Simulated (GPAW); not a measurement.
System: Si, space group Fd-3m (No. 227).

Starting cell:
```yaml
crystal:
  lattice:
    - [0.00000, 2.72185, 2.72185]
    - [2.72185, 0.00000, 2.72185]
    - [2.72185, 2.72185, 0.00000]
  atoms:
    - { symbol: Si, position: [0.50000, 0.50000, 0.50000] }
    - { symbol: Si, position: [0.75000, 0.75000, 0.75000] }
```

Computed with GPAW 26.7.0: PAW DFT in plane waves, on a grid or in atomic orbitals, no spin polarisation; energies at scaled volumes of the given cell, shape and fractions fixed, counted from the fit's minimum, third-order Birch-Murnaghan fit. Level: PBE0.

- k mesh: 4×4×4
- occupations: Fermi–Dirac
- smearing width: 0.05 eV
- potentials: GPAW PAW data sets (gpaw data 1.2.1)
- wave cutoff: 450 eV
- program settings: basis pw

Describe the result: the energy against volume. The volume takes the values 18.95, 19.36, 19.76, 20.16, 20.57, 20.97, 21.37 Å³/atom.

A third-order Birch–Murnaghan fit gives V0 = 20.24 Å³/atom, B0 = 99.6 GPa and B′ = 4.1. The energy is 28.28 meV/atom at volume 18.95 Å³/atom and 18.08 meV/atom at 21.37 Å³/atom; the lowest computed point is at volume 20.16 Å³/atom (0.08 meV/atom), and no other minimum shows.

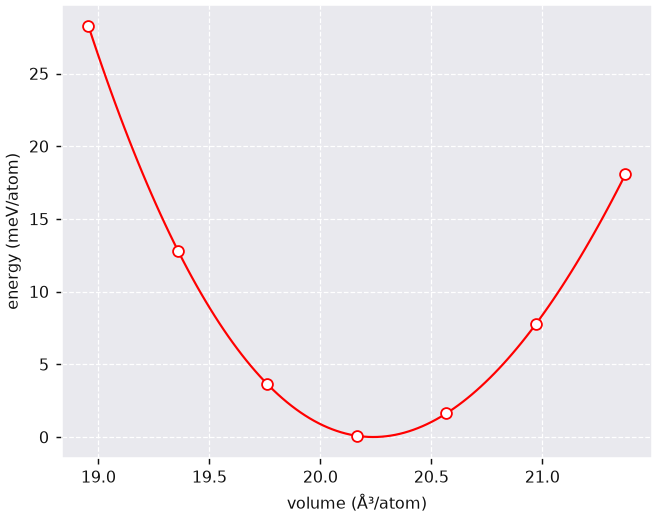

Caveats: coarse k mesh.

Time and hardware: the PBE0 equation of state behind this (2 atoms in its input) took 33 min (wall time) on one thread of AMD EPYC 7B13 (Zen 3). The host was shared with other jobs.
